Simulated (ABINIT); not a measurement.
# ZrSe2 (P-3m1): zone-centre phonons, part 3 of 3

Aim: the zone-centre modes of ZrSe2 (P-3m1).

ABINIT 10.8.3; DFT LDA, scalar-relativistic, plane waves, JTH PAW pseudopotentials.

So far. Step 3 (Relaxing the cell and atoms): The volume changes by -9.1 % in this run and stands -9.1 % from the first cell. Step 5 (Zone-centre response): The acoustic modes at Γ come out as far as 1.4 cm⁻¹ from zero, where they should vanish, a small numerical error. The relaxed cell has a = 3.695, c = 5.948 Å (conventional setting).

The database entry behind the starting cell differs from later determinations by our own check (c about 0.8 % long), so it need not match the best structure at ambient conditions.

## Step 6: Zone-centre analysis

anaddb reads the merged derivatives and imposes the acoustic sum rule.

anaddb.abi

```
ddb_filepath "gamma_DDB"
output_file "anaddb.abo"
outdata_prefix "anaddb"
asr 1
chneut 1
enunit 2
eivec 1
nph1l 1
qph1l 0.0 0.0 0.0 1.0
```

mrgddb.in

```
gamma_DDB
merged
1
dfpt_gammao_DDB
```

Launch:

```
> mrgddb < mrgddb.in > mrgddb.log
> OMP_NUM_THREADS=1 anaddb anaddb.abi > anaddb.log
```

anaddb.abo, the main output file:

```text
-outvars_anaddb: echo values of input variables ----------------------

 Miscellaneous information :
      enunit         2
       eivec         1
         asr         1
 First list of wavevector (reduced coord.) :
       nph1l         1
       qph1l
                     0.00000000E+00  0.00000000E+00  0.00000000E+00    1.000E+00

================================================================================

 read the DDB information and perform some checks

  ==== Info on the Cryst% object ====
 Real(R)+Recip(G) space primitive vectors, cartesian coordinates (Bohr,Bohr^-1):
 R(1)=  6.9826775  0.0000000  0.0000000  G(1)=  0.1432115  0.0826832  0.0000000
 R(2)= -3.4913387  6.0471761  0.0000000  G(2)=  0.0000000  0.1653664  0.0000000
 R(3)=  0.0000000  0.0000000 11.2393279  G(3)=  0.0000000  0.0000000  0.0889733
 Unit cell volume ucvol=  4.7458602E+02 bohr^3
 Angles (23,13,12)=  9.00000000E+01  9.00000000E+01  1.20000000E+02 degrees
 Time-reversal symmetry is present
 Reduced atomic positions [iatom, xred, symbol]:
    1)    0.0000000  0.0000000  0.0000000  Zr
    2)    0.3333333  0.6666667  0.2660416  Se
    3)    0.6666667  0.3333333  0.7339584  Se

 DDB file with 1 blocks has been read.

================================================================================

 Treat the first list of vectors

  Phonon wavevector (reduced coordinates) :  0.00000  0.00000  0.00000
 Phonon energies in Hartree :
   0.000000E+00  0.000000E+00  0.000000E+00  5.117721E-04  5.117721E-04
   6.554597E-04  6.554597E-04  8.774544E-04  1.149003E-03
 Phonon energies in meV     :
-  0.000000E+00  0.000000E+00  0.000000E+00  1.392603E+01  1.392603E+01
-  1.783597E+01  1.783597E+01  2.387675E+01  3.126596E+01
 Phonon frequencies in cm-1    :
-  0.000000E+00  0.000000E+00  0.000000E+00  1.123210E+02  1.123210E+02
-  1.438568E+02  1.438568E+02  1.925790E+02  2.521770E+02
 Phonon frequencies in Thz     :
-  0.000000E+00  0.000000E+00  0.000000E+00  3.367299E+00  3.367299E+00
-  4.312718E+00  4.312718E+00  5.773373E+00  7.560076E+00
 Phonon energies in Kelvin  :
-  0.000000E+00  0.000000E+00  0.000000E+00  1.616049E+02  1.616049E+02
-  2.069778E+02  2.069778E+02  2.770782E+02  3.628264E+02

 Eigendisplacements
 (will be given, for each mode : in cartesian coordinates
   for each atom the real part of the displacement vector,
   then the imaginary part of the displacement vector - absolute values smaller than 1.0d-7 are set to zero)
  Mode number    1   Energy    0.000000E+00
 Attention : low frequency mode.
   (Could be unstable or acoustic mode)
-  1  0.00000000E+00  0.00000000E+00  1.48386616E-03
-     0.00000000E+00  0.00000000E+00  0.00000000E+00
-  2  0.00000000E+00  0.00000000E+00  1.48386617E-03
-     0.00000000E+00  0.00000000E+00  0.00000000E+00
-  3  0.00000000E+00  0.00000000E+00  1.48386617E-03
-     0.00000000E+00  0.00000000E+00  0.00000000E+00
  Mode number    2   Energy    0.000000E+00
 Attention : low frequency mode.
   (Could be unstable or acoustic mode)
-  1  0.00000000E+00 -1.48386721E-03  0.00000000E+00
-     0.00000000E+00  0.00000000E+00  0.00000000E+00
-  2  0.00000000E+00 -1.48386556E-03  0.00000000E+00
-     0.00000000E+00  0.00000000E+00  0.00000000E+00
-  3  0.00000000E+00 -1.48386556E-03  0.00000000E+00
-     0.00000000E+00  0.00000000E+00  0.00000000E+00
  Mode number    3   Energy    0.000000E+00
 Attention : low frequency mode.
   (Could be unstable or acoustic mode)
-  1  1.48386721E-03  0.00000000E+00  0.00000000E+00
-     0.00000000E+00  0.00000000E+00  0.00000000E+00
-  2  1.48386556E-03  0.00000000E+00  0.00000000E+00
-     0.00000000E+00  0.00000000E+00  0.00000000E+00
-  3  1.48386556E-03  0.00000000E+00  0.00000000E+00
-     0.00000000E+00  0.00000000E+00  0.00000000E+00
  Mode number    4   Energy    5.117721E-04
-  1  0.00000000E+00  1.95235401E-03  0.00000000E+00
-     0.00000000E+00  0.00000000E+00  0.00000000E+00
-  2  0.00000000E+00 -1.12779724E-03  0.00000000E+00
-     0.00000000E+00  0.00000000E+00  0.00000000E+00
-  3  0.00000000E+00 -1.12779724E-03  0.00000000E+00
-     0.00000000E+00  0.00000000E+00  0.00000000E+00
  Mode number    5   Energy    5.117721E-04
-  1  1.95235401E-03  0.00000000E+00  0.00000000E+00
-     0.00000000E+00  0.00000000E+00  0.00000000E+00
-  2 -1.12779724E-03  0.00000000E+00  0.00000000E+00
-     0.00000000E+00  0.00000000E+00  0.00000000E+00
-  3 -1.12779724E-03  0.00000000E+00  0.00000000E+00
-     0.00000000E+00  0.00000000E+00  0.00000000E+00
  Mode number    6   Energy    6.554597E-04
-  1  0.00000000E+00  0.00000000E+00  0.00000000E+00
-     0.00000000E+00  0.00000000E+00  0.00000000E+00
-  2  0.00000000E+00  1.86380890E-03  0.00000000E+00
-     0.00000000E+00  0.00000000E+00  0.00000000E+00
-  3  0.00000000E+00 -1.86380890E-03  0.00000000E+00
-     0.00000000E+00  0.00000000E+00  0.00000000E+00
  Mode number    7   Energy    6.554597E-04
-  1  0.00000000E+00  0.00000000E+00  0.00000000E+00
-     0.00000000E+00  0.00000000E+00  0.00000000E+00
-  2  1.86380890E-03  0.00000000E+00  0.00000000E+00
-     0.00000000E+00  0.00000000E+00  0.00000000E+00
-  3 -1.86380890E-03  0.00000000E+00  0.00000000E+00
-     0.00000000E+00  0.00000000E+00  0.00000000E+00
  Mode number    8   Energy    8.774544E-04
;  1  0.00000000E+00  0.00000000E+00  0.00000000E+00
;     0.00000000E+00  0.00000000E+00  0.00000000E+00
;  2  0.00000000E+00  0.00000000E+00  1.86380890E-03
;     0.00000000E+00  0.00000000E+00  0.00000000E+00
;  3  0.00000000E+00  0.00000000E+00 -1.86380890E-03
;     0.00000000E+00  0.00000000E+00  0.00000000E+00
  Mode number    9   Energy    1.149003E-03
;  1  0.00000000E+00  0.00000000E+00  1.95235481E-03
;     0.00000000E+00  0.00000000E+00  0.00000000E+00
;  2  0.00000000E+00  0.00000000E+00 -1.12779644E-03
;     0.00000000E+00  0.00000000E+00  0.00000000E+00
;  3  0.00000000E+00  0.00000000E+00 -1.12779644E-03
;     0.00000000E+00  0.00000000E+00  0.00000000E+00

 Analysis of degeneracies and characters (maximum tolerance=1.00E-06 a.u.)
 For each vibration mode, or group of modes if degenerate,
 the characters are given for each symmetry operation (see the list in the log file).
 Symmetry characters of vibration mode #   1
       degenerate with vibration modes #   2 to    3
  3.0 -3.0  1.0 -1.0 -0.0  0.0  1.0 -1.0 -0.0  0.0  1.0 -1.0
 Symmetry characters of vibration mode #   4
        degenerate with vibration mode #   5
  2.0 -2.0  0.0  0.0 -1.0  1.0  0.0 -0.0 -1.0  1.0 -0.0  0.0
 Symmetry characters of vibration mode #   6
        degenerate with vibration mode #   7
  2.0  2.0 -0.0 -0.0 -1.0 -1.0  0.0  0.0 -1.0 -1.0  0.0  0.0
 Symmetry characters of vibration mode #   8
  1.0  1.0  1.0  1.0  1.0  1.0  1.0  1.0  1.0  1.0  1.0  1.0
 Symmetry characters of vibration mode #   9
  1.0 -1.0  1.0 -1.0  1.0 -1.0  1.0 -1.0  1.0 -1.0  1.0 -1.0
-
```

Elapsed: 0.55 s, on 1 thread of Arm Neoverse N1, shared host.

No LO-TO term; unit eigenvectors of the mass-weighted matrix, from anaddb's displacements. Modes at Γ, with each element's share of the kinetic energy:

```
mode  frequency (cm⁻¹)  Zr %  Se %
   1               0.0    37    63
   2               0.0    37    63
   3               0.0    37    63
   4             112.3    63    37
   5             112.3    63    37
   6             143.9     0   100
   7             143.9     0   100
   8             192.6     0   100
   9             252.2    63    37
```

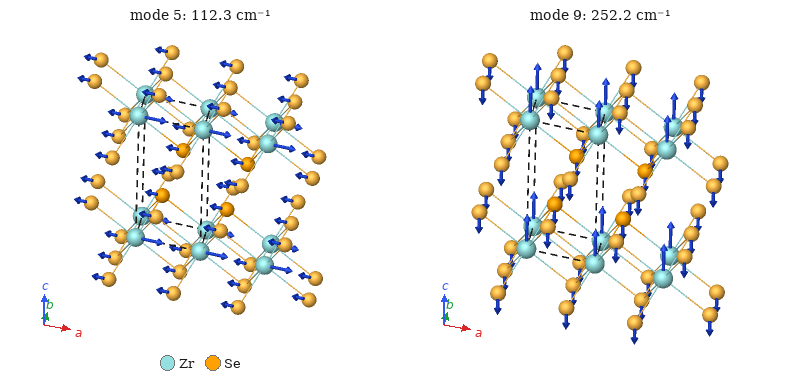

Displacement patterns of modes 5 and 9 at Γ; arrows are exaggerated. 2×1×1 cells are drawn. Some periodic images of atoms are drawn too.

The rule moves no optical mode by more than 0.1 cm⁻¹.

## Step 7: Sum rules set otherwise (asr 0)

Without the rule the raw error of the acoustic modes shows.

anaddb.abi, as its differences from that of step 6:

```diff
@@ -3,4 +3,4 @@
 outdata_prefix "anaddb"
-asr 1
-chneut 1
+asr 0
+chneut 0
 enunit 2
```

mrgddb.in is that of step 6.

anaddb.abo, the main output file:

```text
-outvars_anaddb: echo values of input variables ----------------------

 Miscellaneous information :
      enunit         2
       eivec         1
      chneut         0
 First list of wavevector (reduced coord.) :
       nph1l         1
       qph1l
                     0.00000000E+00  0.00000000E+00  0.00000000E+00    1.000E+00

================================================================================

 read the DDB information and perform some checks

  ==== Info on the Cryst% object ====
 Real(R)+Recip(G) space primitive vectors, cartesian coordinates (Bohr,Bohr^-1):
 R(1)=  6.9826775  0.0000000  0.0000000  G(1)=  0.1432115  0.0826832  0.0000000
 R(2)= -3.4913387  6.0471761  0.0000000  G(2)=  0.0000000  0.1653664  0.0000000
 R(3)=  0.0000000  0.0000000 11.2393279  G(3)=  0.0000000  0.0000000  0.0889733
 Unit cell volume ucvol=  4.7458602E+02 bohr^3
 Angles (23,13,12)=  9.00000000E+01  9.00000000E+01  1.20000000E+02 degrees
 Time-reversal symmetry is present
 Reduced atomic positions [iatom, xred, symbol]:
    1)    0.0000000  0.0000000  0.0000000  Zr
    2)    0.3333333  0.6666667  0.2660416  Se
    3)    0.6666667  0.3333333  0.7339584  Se

 DDB file with 1 blocks has been read.

================================================================================

 Treat the first list of vectors

  Phonon wavevector (reduced coordinates) :  0.00000  0.00000  0.00000
 Phonon energies in Hartree :
   8.531959E-07  6.485425E-06  6.485425E-06  5.118029E-04  5.118029E-04
   6.555029E-04  6.555029E-04  8.774271E-04  1.149019E-03
 Phonon energies in meV     :
-  2.321664E-02  1.764774E-01  1.764774E-01  1.392687E+01  1.392687E+01
-  1.783714E+01  1.783714E+01  2.387601E+01  3.126639E+01
 Phonon frequencies in cm-1    :
-  1.872549E-01  1.423386E+00  1.423386E+00  1.123277E+02  1.123277E+02
-  1.438663E+02  1.438663E+02  1.925730E+02  2.521805E+02
 Phonon frequencies in Thz     :
-  5.613759E-03  4.267204E-02  4.267205E-02  3.367501E+00  3.367501E+00
-  4.313002E+00  4.313002E+00  5.773193E+00  7.560180E+00
 Phonon energies in Kelvin  :
-  2.694179E-01  2.047935E+00  2.047935E+00  1.616146E+02  1.616146E+02
-  2.069914E+02  2.069914E+02  2.770695E+02  3.628314E+02

 Eigendisplacements
 (will be given, for each mode : in cartesian coordinates
   for each atom the real part of the displacement vector,
   then the imaginary part of the displacement vector - absolute values smaller than 1.0d-7 are set to zero)
  Mode number    1   Energy    8.531959E-07
 Attention : low frequency mode.
   (Could be unstable or acoustic mode)
;  1  0.00000000E+00  0.00000000E+00  1.48377123E-03
;     0.00000000E+00  0.00000000E+00  0.00000000E+00
;  2  0.00000000E+00  0.00000000E+00  1.48392100E-03
;     0.00000000E+00  0.00000000E+00  0.00000000E+00
;  3  0.00000000E+00  0.00000000E+00  1.48392100E-03
;     0.00000000E+00  0.00000000E+00  0.00000000E+00
  Mode number    2   Energy    6.485425E-06
 Attention : low frequency mode.
   (Could be unstable or acoustic mode)
-  1  0.00000000E+00 -1.48400968E-03  0.00000000E+00
-     0.00000000E+00  0.00000000E+00  0.00000000E+00
-  2  0.00000000E+00 -1.48378326E-03  0.00000000E+00
-     0.00000000E+00  0.00000000E+00  0.00000000E+00
-  3  0.00000000E+00 -1.48378326E-03  0.00000000E+00
-     0.00000000E+00  0.00000000E+00  0.00000000E+00
  Mode number    3   Energy    6.485425E-06
 Attention : low frequency mode.
   (Could be unstable or acoustic mode)
-  1  1.48400968E-03  0.00000000E+00  0.00000000E+00
-     0.00000000E+00  0.00000000E+00  0.00000000E+00
-  2  1.48378326E-03  0.00000000E+00  0.00000000E+00
-     0.00000000E+00  0.00000000E+00  0.00000000E+00
-  3  1.48378326E-03  0.00000000E+00  0.00000000E+00
-     0.00000000E+00  0.00000000E+00  0.00000000E+00
  Mode number    4   Energy    5.118029E-04
-  1  0.00000000E+00 -1.95224571E-03  0.00000000E+00
-     0.00000000E+00  0.00000000E+00  0.00000000E+00
-  2  0.00000000E+00  1.12790552E-03  0.00000000E+00
-     0.00000000E+00  0.00000000E+00  0.00000000E+00
-  3  0.00000000E+00  1.12790552E-03  0.00000000E+00
-     0.00000000E+00  0.00000000E+00  0.00000000E+00
  Mode number    5   Energy    5.118029E-04
-  1  1.95224571E-03  0.00000000E+00  0.00000000E+00
-     0.00000000E+00  0.00000000E+00  0.00000000E+00
-  2 -1.12790552E-03  0.00000000E+00  0.00000000E+00
-     0.00000000E+00  0.00000000E+00  0.00000000E+00
-  3 -1.12790552E-03  0.00000000E+00  0.00000000E+00
-     0.00000000E+00  0.00000000E+00  0.00000000E+00
  Mode number    6   Energy    6.555029E-04
-  1  0.00000000E+00  0.00000000E+00  0.00000000E+00
-     0.00000000E+00  0.00000000E+00  0.00000000E+00
-  2  0.00000000E+00  1.86380890E-03  0.00000000E+00
-     0.00000000E+00  0.00000000E+00  0.00000000E+00
-  3  0.00000000E+00 -1.86380890E-03  0.00000000E+00
-     0.00000000E+00  0.00000000E+00  0.00000000E+00
  Mode number    7   Energy    6.555029E-04
-  1  0.00000000E+00  0.00000000E+00  0.00000000E+00
-     0.00000000E+00  0.00000000E+00  0.00000000E+00
-  2  1.86380890E-03  0.00000000E+00  0.00000000E+00
-     0.00000000E+00  0.00000000E+00  0.00000000E+00
-  3 -1.86380890E-03  0.00000000E+00  0.00000000E+00
-     0.00000000E+00  0.00000000E+00  0.00000000E+00
  Mode number    8   Energy    8.774271E-04
;  1  0.00000000E+00  0.00000000E+00  0.00000000E+00
;     0.00000000E+00  0.00000000E+00  0.00000000E+00
;  2  0.00000000E+00  0.00000000E+00  1.86380890E-03
;     0.00000000E+00  0.00000000E+00  0.00000000E+00
;  3  0.00000000E+00  0.00000000E+00 -1.86380890E-03
;     0.00000000E+00  0.00000000E+00  0.00000000E+00
  Mode number    9   Energy    1.149019E-03
;  1  0.00000000E+00  0.00000000E+00  1.95242695E-03
;     0.00000000E+00  0.00000000E+00  0.00000000E+00
;  2  0.00000000E+00  0.00000000E+00 -1.12772429E-03
;     0.00000000E+00  0.00000000E+00  0.00000000E+00
;  3  0.00000000E+00  0.00000000E+00 -1.12772429E-03
;     0.00000000E+00  0.00000000E+00  0.00000000E+00

 Analysis of degeneracies and characters (maximum tolerance=1.00E-06 a.u.)
 For each vibration mode, or group of modes if degenerate,
 the characters are given for each symmetry operation (see the list in the log file).
 Symmetry characters of vibration mode #   1
  1.0 -1.0  1.0 -1.0  1.0 -1.0  1.0 -1.0  1.0 -1.0  1.0 -1.0
 Symmetry characters of vibration mode #   2
        degenerate with vibration mode #   3
  2.0 -2.0  0.0  0.0 -1.0  1.0  0.0 -0.0 -1.0  1.0  0.0  0.0
 Symmetry characters of vibration mode #   4
        degenerate with vibration mode #   5
  2.0 -2.0  0.0 -0.0 -1.0  1.0 -0.0  0.0 -1.0  1.0  0.0  0.0
 Symmetry characters of vibration mode #   6
        degenerate with vibration mode #   7
  2.0  2.0 -0.0 -0.0 -1.0 -1.0  0.0  0.0 -1.0 -1.0 -0.0 -0.0
 Symmetry characters of vibration mode #   8
  1.0  1.0  1.0  1.0  1.0  1.0  1.0  1.0  1.0  1.0  1.0  1.0
 Symmetry characters of vibration mode #   9
  1.0 -1.0  1.0 -1.0  1.0 -1.0  1.0 -1.0  1.0 -1.0  1.0 -1.0
-
```

Elapsed: 0.53 s, on 1 thread.

Zone-centre frequencies as printed; negative means imaginary. Modes:

```csv
mode,frequency (cm⁻¹)
1,0.19
2,1.42
3,1.42
4,112.3
5,112.3
6,143.9
7,143.9
8,192.6
9,252.2
```

## Step 8: Outcome

| Property | Result |
| --- | --- |
| space group after relaxation | P-3m1 |
| volume per atom | 23.4 Å³ |
| highest optical zone-centre mode (no LO-TO term) | 252.2 cm⁻¹ |
| lowest optical zone-centre mode | 112.3 cm⁻¹ |
| imaginary optical modes at the zone centre (no q mesh in this session) | none |

At the LDA level the optical modes of ZrSe2 (P-3m1) at the zone centre run from 112 to 252 cm⁻¹. These are harmonic frequencies at zero temperature: anharmonic shifts and linewidths and thermal expansion are left out. The relaxed cell is 9 % smaller in volume than the measured one, and all results belong to that cell. The gap is closed at this level, which can be the usual underestimate of semilocal functionals and leaves polar modes without their LO-TO splitting; the narrow smearing kept for a small-gap crystal asks for a denser k mesh than was used.

[Host names and launcher messages were left out of these logs when they were recorded.]

[Logs are printed without paths, hosts, clocks, repeated set-up lines and the standing remarks that a program may print on its own settings, such as how far it seeks lower states.]

[Hosts, paths, dates, database ids (printed as entryN), source tags and the programs' standing remarks are cut or masked in the printed files.]
